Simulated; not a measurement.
# How hafnium reflects light

Hafnium (Hf) in the hexagonal space group P6₃/mmc, a = 3.197 Å and c = 5.058 Å. The program computed the response with PBE, for independent particles, on a mesh of 12 × 12 × 7 k-points. The carriers enter as a Drude term with a damping of 0.03 eV, which is set by hand. The field points across the optic axis.

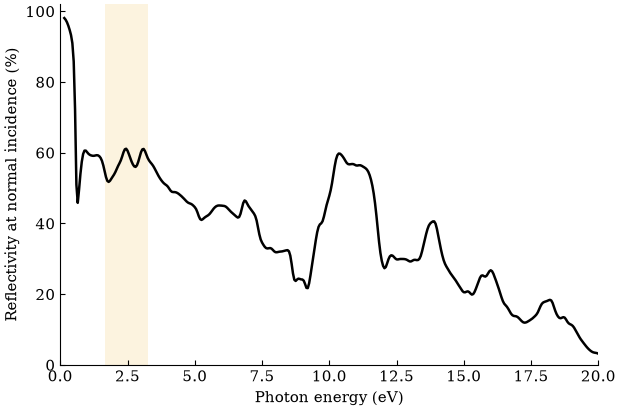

At 0.5 eV the metal reflects 86 % of the light. Within the visible range (shaded) the value runs between 52 and 61 %. The carriers alone would have a plasma energy of 4.1 eV; transitions between bands shape the curve as well.

Local fields are left out. Spin–orbit coupling, sizeable for Hf, isn't included.

Measured cost: 23 s on 4 threads of Arm Neoverse V2, shared host (SCF and optical response, PBE, Hf, 2 atoms, k-mesh 11×11×6, cutoff 420 eV, dense mesh 12×12×7).
